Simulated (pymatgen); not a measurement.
# SiN₂H₈F₆ seen with X-rays and with neutrons

SiN₂H₈F₆ (space group P6₃mc, No. 186), with a = 5.896 Å and c = 9.599 Å. The two patterns below are simulations from the same structure, for Cu Kα radiation (1.5418 Å) and neutrons of 1.622 Å (without magnetic scattering). The axis Q = 4π sin θ/λ doesn’t depend on the wavelength, so lines of the same planes stand at the same place.

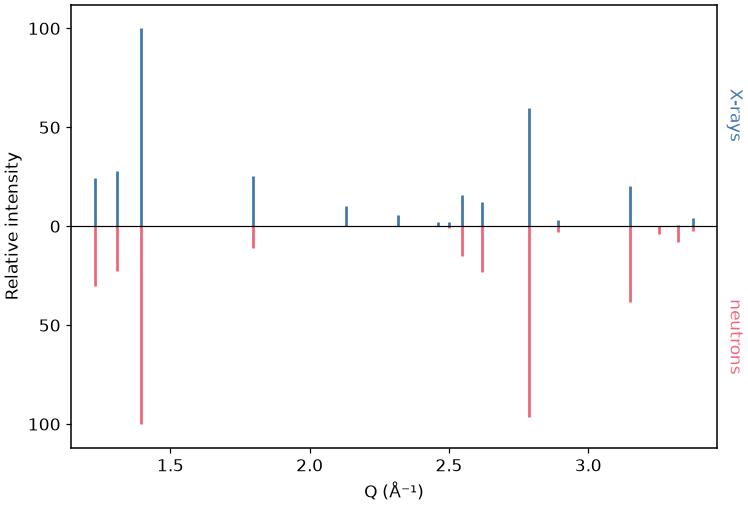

(101), at d = 4.508 Å, is the strongest line with both in the range shown. (202) goes from 60 % with X-rays to 96 % with neutrons. X-rays scatter from electrons, so Si with 14 of them outweighs H with 1, and the atoms' scattering falls off towards high Q. Neutrons scatter from nuclei, without such a fall-off, and with scattering lengths that have nothing to do with the number of electrons: 4.1 fm for Si, 5.7 fm for F, 9.4 fm for N and −3.7 fm for H. The negative sign of H means a phase opposite to that of the other nuclei. The X-ray pattern was computed with the atoms at rest, the neutron pattern with B factors of 0.8 to 1.3 Å². Both patterns are scaled to their strongest line in the range shown; lines under about 1 % are missing.

Run times and hardware (pymatgen, SiH8N2F6), all on 1 thread of Arm Neoverse N1, shared host:

| run | wall time |
| --- | --- |
| X-ray powder pattern | 2.1 s |
| neutron powder pattern | 2.2 s |
